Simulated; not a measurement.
# V2CoS4: which magnetic order is lowest

Aim: find out whether V2CoS4 carries moments, and which collinear order costs least.

Program: an electronic-structure code. Level of theory: PBEsol with U = 3.5 eV on Co d and U = 3.2 eV on V d; plane-wave spin-polarised DFT, collinear, default PAW files, self-consistent single point. Results are calculated unless marked as measured.

### 1. The structure

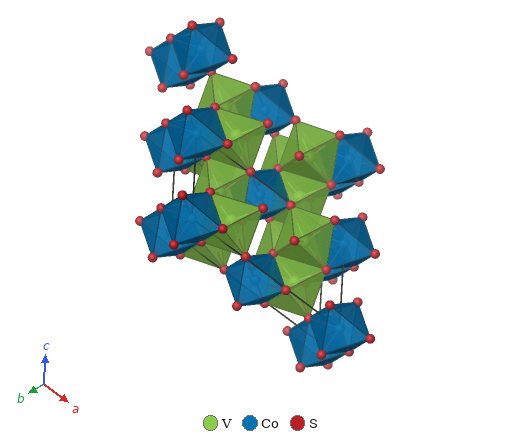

Start, viewed from a free direction; vanadium green, cobalt blue, sulfur red. 1×1×2 cells are drawn. This picture shows the conventional cell, with its axes. Some periodic images of atoms are drawn too.

### 2. Start 1: ferro +++

The first start has every moment pointing the same way.

input.yaml

```yaml
crystal:
  lattice:
    - [6.1192819888, -1.63110074, 0.0]
    - [6.1192819888, 1.63110074, 0.0]
    - [-2.6051933378, 0.0, 5.1953305804]
  atoms:
    - { symbol: V, position: [0.74307594, 0.74307594, 0.68899794], spin: 2.0 }
    - { symbol: V, position: [0.25692406, 0.25692406, 0.31100206], spin: 2.0 }
    - { symbol: Co, position: [0.0, 0.0, 0.0], spin: 3.0 }
    - { symbol: S, position: [0.63722479, 0.63722479, 0.97976841] }
    - { symbol: S, position: [0.36277521, 0.36277521, 0.02023159] }
    - { symbol: S, position: [0.89196851, 0.89196851, 0.55162818] }
    - { symbol: S, position: [0.10803149, 0.10803149, 0.44837182] }
magnetization:
  spin_polarized: true
kpoints:
  mp_grid: { grid: [10, 10, 6] }
hamiltonian:
  xc: pbesol
  hubbard:
    sites: [{ species: Co, l: d, u_eff: 3.5 }, { species: V, l: d, u_eff: 3.2 }]
    projectors: ortho-atomic
scf:
  occupations: { method: fermi_dirac, width: 0.1 }
checkpoint:
  write: ground.run
  compress: false
  write_wavefunctions: false
  write_every: 100000
```

Launch:

```
dft run input.yaml --threads 4 --pin off --max-ram 8192MiB --backend cpu --events-out ev --progress --plain --runs-dir out
```

Numbers of over 12 decimals in the logs are rounded to 6 here.

What it wrote:

```text
Engine: dft, aarch64-unknown-linux-gnu
Pseudopotentials: kind: paw
Pseudopotential: V, paw, valence charge 13, recommended cutoff 420 eV (normal), V.paw
Pseudopotential: Co, paw, valence charge 17, recommended cutoff 420 eV (normal), Co.paw
Pseudopotential: S, paw, valence charge 6, recommended cutoff 420 eV (normal), S.paw
Functional definition: PBEsol
  exchange = pbesol_x
  correlation = pbesol_c
Crystal: 7 atoms, lattice volume = 103.711 Å³
Basis set: ecut = 420 eV, 2031 PW (Γ)
Bands: 45, of which v1, the nominal top of the filled ones, is band 34 counted from 1 (33 counted from 0)
Symmetry: 4 space group operations
Space group: C2/m (ITA 12), of the structure as read, at distance tolerance 4.7e-5 Å
Magnetic group: BNS 12.58 (UNI 65), of the structure as read, at distance tolerance 4.7e-5 Å
k-points: 172 of 600
Non-local potential: V, projectors of the file, l = 0: 3, l = 1: 2, l = 2: 3, l = 3: 1
Non-local potential: Co, projectors of the file, l = 0: 3, l = 1: 2, l = 2: 3, l = 3: 1
Non-local potential: S, projectors of the file, l = 0: 2, l = 1: 2, l = 2: 2
PAW form: soft (Blöchl's): semilocal exchange-correlation on the pseudo side does not see the compensation charge
PAW frozen core: V, regenerated for the run's functional, and the local potential with it (the file was generated under x = pbe(κ = 0.804, μ = 0.219515), c = pbe(β = 0.066725))
PAW frozen core: Co, regenerated for the run's functional, and the local potential with it (the file was generated under x = pbe(κ = 0.804, μ = 0.219515), c = pbe(β = 0.066725))
PAW frozen core: S, regenerated for the run's functional, and the local potential with it (the file was generated under x = pbe(κ = 0.804, μ = 0.219515), c = pbe(β = 0.066725))
PAW one-centre angular grid: V, 590 points (default); XC on 64 Gauss nodes
PAW one-centre angular grid: Co, 590 points (default); XC on 64 Gauss nodes
PAW one-centre angular grid: S, 110 points (default); XC on 64 Gauss nodes
Initial density: superposition of atomic densities (chi_scale 0.1, normalization cell, long waves kept (reshape's long-wave potential 0.05 eV rms))
Starting moments: Σ|m| = 7 μB on 3 of 7 sites
Initial wavefunctions: pseudopotential atomic-orbital guess
Functional: x = pbesol(κ = 0.804, μ = 0.123457), c = pbesol(β = 0.046)
SCF iter   1: F=—  HF=-14407.804587 eV  |F-HF|=—  |Δ(HF+E_count)|=         —  Δρ=1.90e-1 (↑1.31e-1 ↓1.90e-1)  dr2=1.52e2  dr2_m=1.85e0  M=7.806 μB ∫|m|=8.852 μB  β_m=1.00  ethr=3.10e-3  ⟨swp⟩=7.1  Hψ=62795  notcnv=0
preconditioner: auto → Kerker (q_TF=auto, 2.537 Å⁻¹)  [metal: Δε(μ)=0.004 eV  Ē_g=8.183 eV  σ=0.100 eV  W_gap=0.01  n_scr=34 (ndim 8)  ℏωp=23.9 eV  f_vac=0.000  D(μ)=4.61/eV (n_scr^D=38)]
spin=Collinear: Kerker preconditioning applied to the charge; magnetization (m = ρ↑ − ρ↓) channel mixes plain (no charge-response kernel on spin).
SCF iter   2: F=—  HF=-14405.913926 eV  |F-HF|=—  |Δ(HF+E_count)|=    1.89e0  Δρ=3.03e-1 (↑1.06e-1 ↓3.03e-1)  dr2=9.27e1  dr2_m=2.20e1  M=2.477 μB ∫|m|=3.571 μB  β_m=0.30  ethr=3.10e-3  ⟨swp⟩=4.0  Hψ=45560  notcnv=0  defer=285
SCF iter   3: F=—  HF=-14400.042970 eV  |F-HF|=—  |Δ(HF+E_count)|=    5.87e0  Δρ=3.74e-2 (↑2.69e-2 ↓3.74e-2)  dr2=3.32e0  dr2_m=5.95e-1  M=5.558 μB ∫|m|=6.390 μB  β_m=0.30  ethr=3.10e-3  ⟨swp⟩=3.0  Hψ=39826  notcnv=0  defer=407
SCF iter   4: F=—  HF=-14400.147423 eV  |F-HF|=—  |Δ(HF+E_count)|=   1.04e-1  Δρ=3.31e-2 (↑3.31e-2 ↓2.05e-2)  dr2=3.86e0  dr2_m=2.48e-1  M=6.137 μB ∫|m|=7.074 μB  β_m=0.30  ethr=3.10e-3  ⟨swp⟩=2.4  Hψ=26948  notcnv=0  defer=297
SCF iter   5: F=—  HF=-14400.312907 eV  |F-HF|=—  |Δ(HF+E_count)|=   1.65e-1  Δρ=3.21e-2 (↑1.76e-2 ↓3.21e-2)  dr2=4.66e-1  dr2_m=5.51e-1  M=5.578 μB ∫|m|=6.528 μB  β_m=0.30  ethr=3.10e-3  ⟨swp⟩=2.2  Hψ=22837  notcnv=0  defer=296
SCF iter   6: F=—  HF=-14400.595551 eV  |F-HF|=—  |Δ(HF+E_count)|=   2.83e-1  Δρ=2.80e-2 (↑1.32e-2 ↓2.80e-2)  dr2=3.68e-1  dr2_m=3.85e-1  M=5.509 μB ∫|m|=6.543 μB  β_m=0.30  ethr=6.96e-4  ⟨swp⟩=2.0  Hψ=19555  notcnv=0  defer=290
SCF iter   7: F=—  HF=-14400.831036 eV  |F-HF|=—  |Δ(HF+E_count)|=   2.35e-1  Δρ=2.39e-2 (↑2.39e-2 ↓1.88e-2)  dr2=1.40e0  dr2_m=9.56e-2  M=5.994 μB ∫|m|=7.042 μB  β_m=0.30  ethr=5.49e-4  ⟨swp⟩=2.5  Hψ=22908  notcnv=0  defer=294
SCF iter   8: F=—  HF=-14400.903532 eV  |F-HF|=—  |Δ(HF+E_count)|=   7.25e-2  Δρ=1.62e-2 (↑1.62e-2 ↓9.52e-3)  dr2=4.47e-1  dr2_m=6.23e-2  M=5.933 μB ∫|m|=7.007 μB  β_m=0.30  ethr=5.49e-4  ⟨swp⟩=1.7  Hψ=19351  notcnv=0  defer=294
SCF iter   9: F=—  HF=-14400.959791 eV  |F-HF|=—  |Δ(HF+E_count)|=   5.63e-2  Δρ=1.01e-2 (↑1.01e-2 ↓5.03e-3)  dr2=4.49e-2  dr2_m=5.01e-2  M=5.815 μB ∫|m|=6.913 μB  β_m=0.30  ethr=5.49e-4  ⟨swp⟩=2.0  Hψ=18467  notcnv=0  defer=293
Mixer restart at iter 9: flushing history
spin-set hold released at iteration 9 (site moments contracting): the magnetisation degrees of freedom join the quasi-Newton model from the next iteration; the mixer history was flushed
[...]
SCF 1 converged in 73 iterations: F = -14401.240026 eV  dr2 = 7.62e-8
  greatest PAW one-centre occupation: 1.003 electrons in one spin orbital (limit 2), on the Co atom at site 2 (counted from 0), in its partial waves of l = 1
Symmetry: 1 space group operations
k-points: 304 of 600 (time reversal used)
[...]
preconditioner: auto → Kerker (q_TF=auto, 2.537 Å⁻¹)  [metal: Δε(μ)=0.007 eV  Ē_g=8.202 eV  σ=0.100 eV  W_gap=0.02  n_scr=34 (ndim 8)  ℏωp=23.9 eV  f_vac=0.000  D(μ)=4.62/eV (n_scr^D=38)]
spin=Collinear: Kerker preconditioning applied to the charge; magnetization (m = ρ↑ − ρ↓) channel mixes plain (no charge-response kernel on spin).
[...]
SCF iter  11: F=—  HF=-14401.239321 eV  |F-HF|=—  |Δ(HF+E_count)|=   2.26e-1  Δρ=1.41e-3 (↑1.33e-3 ↓1.41e-3)  dr2=7.72e-3  dr2_m=8.43e-4  M=5.001 μB ∫|m|=6.510 μB  β_m=0.61  ethr=7.46e-5  ⟨swp⟩=2.8  Hψ=59154  notcnv=0  defer=653
SCF iter  12: F=—  HF=-14401.239865 eV  |F-HF|=—  |Δ(HF+E_count)|=   5.43e-4  Δρ=8.26e-4 (↑8.26e-4 ↓4.65e-4)  dr2=2.24e-3  dr2_m=1.10e-4  M=5.001 μB ∫|m|=6.520 μB  β_m=0.59  ethr=1.15e-5  ⟨swp⟩=2.2  Hψ=37130  notcnv=0  defer=598
SCF iter  13: F=—  HF=-14401.239943 eV  |F-HF|=—  |Δ(HF+E_count)|=   7.89e-5  Δρ=5.02e-4 (↑4.31e-4 ↓5.02e-4)  dr2=7.84e-4  dr2_m=2.78e-5  M=5.001 μB ∫|m|=6.513 μB  β_m=0.68  ethr=3.35e-6  ⟨swp⟩=2.1  Hψ=38026  notcnv=0  defer=598
SCF iter  14: F=—  HF=-14401.239972 eV  |F-HF|=—  |Δ(HF+E_count)|=   2.85e-5  Δρ=1.65e-4 (↑1.65e-4 ↓1.29e-4)  dr2=8.59e-5  dr2_m=1.07e-5  M=5.001 μB ∫|m|=6.513 μB  β_m=0.78  ethr=1.17e-6  ⟨swp⟩=2.2  Hψ=39680  notcnv=0  defer=598
SCF iter  15: F=—  HF=-14401.240037 eV  |F-HF|=—  |Δ(HF+E_count)|=   6.47e-5  Δρ=3.60e-4 (↑3.60e-4 ↓2.35e-4)  dr2=3.03e-4  dr2_m=5.30e-6  M=5.001 μB ∫|m|=6.511 μB  β_m=0.89  ethr=1.28e-7  ⟨swp⟩=2.0  Hψ=38235  notcnv=0  defer=598  recentre
SCF iter  16: F=—  HF=-14401.240026 eV  |F-HF|=—  |Δ(HF+E_count)|=   1.06e-5  Δρ=1.79e-4 (↑1.79e-4 ↓6.49e-5)  dr2=7.13e-5  dr2_m=5.55e-6  M=5.001 μB ∫|m|=6.512 μB  β_m=0.64  ethr=1.28e-7  ⟨swp⟩=2.1  Hψ=36532  notcnv=0  defer=598
SCF iter  17: F=—  HF=-14401.240024 eV  |F-HF|=—  |Δ(HF+E_count)|=   1.76e-6  Δρ=5.92e-5 (↑5.92e-5 ↓3.83e-5)  dr2=6.58e-6  dr2_m=3.66e-7  M=5.001 μB ∫|m|=6.511 μB  β_m=0.80  ethr=1.06e-7  ⟨swp⟩=1.6  Hψ=28265  notcnv=0  defer=598
SCF iter  18: F=—  HF=-14401.240025 eV  |F-HF|=—  |Δ(HF+E_count)|=   1.26e-6  Δρ=3.32e-5 (↑3.32e-5 ↓1.83e-5)  dr2=1.92e-6  dr2_m=1.14e-7  M=5.001 μB ∫|m|=6.511 μB  β_m=0.90  ethr=9.82e-9  ⟨swp⟩=1.0  Hψ=26767  notcnv=0  defer=598
SCF iter  19: F=—  HF=-14401.240026 eV  |F-HF|=—  |Δ(HF+E_count)|=   3.15e-7  Δρ=9.29e-6 (↑9.29e-6 ↓6.23e-6)  dr2=2.02e-7  dr2_m=8.62e-9  M=5.001 μB ∫|m|=6.511 μB  β_m=0.95  ethr=2.86e-9  ⟨swp⟩=2.1  Hψ=34834  notcnv=0  defer=598
SCF iter  20: F=-14401.240026 eV  HF=-14401.240026 eV  |F-HF|=1.05e-8  |Δ(HF+E_count)|=   3.91e-8  Δρ=2.63e-6 (↑2.63e-6 ↓1.86e-6)  dr2=2.44e-8  dr2_m=2.14e-9  M=5.001 μB ∫|m|=6.511 μB  ethr=1.49e-10  ⟨swp⟩=2.0  Hψ=50269  notcnv=0
SCF 2 converged in 20 iterations: F = -14401.240026 eV  dr2 = 2.44e-8
an SCF from ferromagnetic starting moments (2.00, 2.00, 3.00, 0.00, 0.00, 0.00, 0.00 Bohr magnetons, atom by atom) closed no lower than the state that the run had reached (-0.00 meV in free energy), which stands; the SCF set out from the atoms and, under a Hubbard term, can stand on another filling of the shells than the run's state, so that by this SCF it is not known whether that order lies lower
SCF converged after 73 iterations
Magnetization: 5.0013 μB (36.0007 up, 30.9993 down)
Absolute magnetization: 6.5105 μB (∫|ρ↑−ρ↓|, with the PAW one-centre terms)
Spin contamination: 0.4041 ħ² per cell (⟨S²⟩ above its minimum at these occupations)
Per-site moments (μB) at R_I (Å): [(1.778855, 0.946254), (1.778855, 0.946254), (1.255865, 0.962993), (-0.148904, 0.982396), (-0.148904, 0.982396), (-0.151283, 0.946254), (-0.151283, 0.946254)]
Free energy (F): -14401.240026 eV
Harris-Foulkes:  -14401.240026 eV  (|F-HF|=6.84e-8)
Internal energy: -14401.176906 eV  (E = F + TS)
E sigma→0 (E₀):  -14401.208466 eV
Entropy (-TS):   -0.063119 eV (-9.017 meV/atom)
Fermi energy:    11.615518 eV
--- Per-component energies (eV) ---
  E_band       = -679.684948
  E_kinetic    = 1561.010419
  E_local      = -7184.463473  (includes V_loc(G=0)·N_el)
  E_nonlocal   = 496.453941
  E_hartree    = 3130.513450
  E_xc         = -803.599830
  E_vxc        = -886.925985  (∫ρ·V_xc dr)
  E_hubbard    = 6.554587  (on-site DFT+U / exact-exchange correction)
  E_vhub       = -12.895728  (the Hubbard potential's part of the band-sum identity)
  E_paw        = -6000.577847  (= ΣΔE_a)
  E_vpaw       = -913.893504  (= ΣTr[D̂ρ^β])
  E_aug_tail   = 0.000545  (compensation charges beyond the density's cutoff)
  E_ewald      = -5607.804274
  E_core_change = 0.735575  (= ΣΔE_core)
  E_smearing   = -0.063119  (= −TS)
  E_closure    = 0.000000  (closes the sum)
  Σ components = -14401.240026   (vs F -14401.240026, Δ=0.00e0)
Occupation matrices written to <dir>
```

Run time: 5.1 min. Hardware: 4 threads of Arm Neoverse V2, shared host; peak memory 2.4 GiB.

In the SCF lines HF is the Harris–Foulkes energy and dr2 the Hartree energy of the density residual, in eV; the loop may stop once dr2 is under the threshold and the program's other checks hold. Hψ counts applications of the Hamiltonian.

Site moment by atom:

```
atom  site moment (μB)
  V1              1.78
  V2              1.78
 Co3              1.26
  S4             -0.15
  S5             -0.15
  S6             -0.15
  S7             -0.15
```

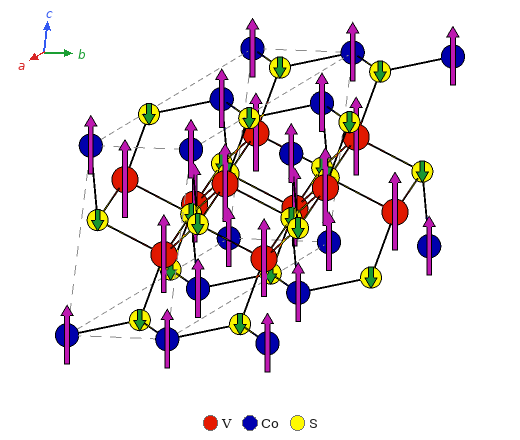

Site moment as arrows, the longest 1.78 μB. Up and down stand for the sign. Arrows give size and sign along the axis of quantisation, drawn up and down the page. Each arrow also spans its atom, so small moments look longer than they are. The two directions have two colours. 1×2×1 conventional cells are drawn. Some periodic images of atoms are drawn too.

The run ends ferromagnetic, with moments up to 1.78 μB.

(Part 1 of 3 ends here.)

[Logs and program files are shortened in this print: banners, set-up blocks, solver, clock and traceback lines can be left out without a mark of their own.]

[Logs are printed without paths, hosts, clocks, repeated set-up lines and the standing remarks that a program may print on its own settings, such as how far it seeks lower states.]

[Hosts, paths, dates, database ids (printed as entryN), source tags and the programs' standing remarks are cut or masked in the printed files.]

[Where a cell is said to come from a database of computed structures, the database is the Materials Project.]
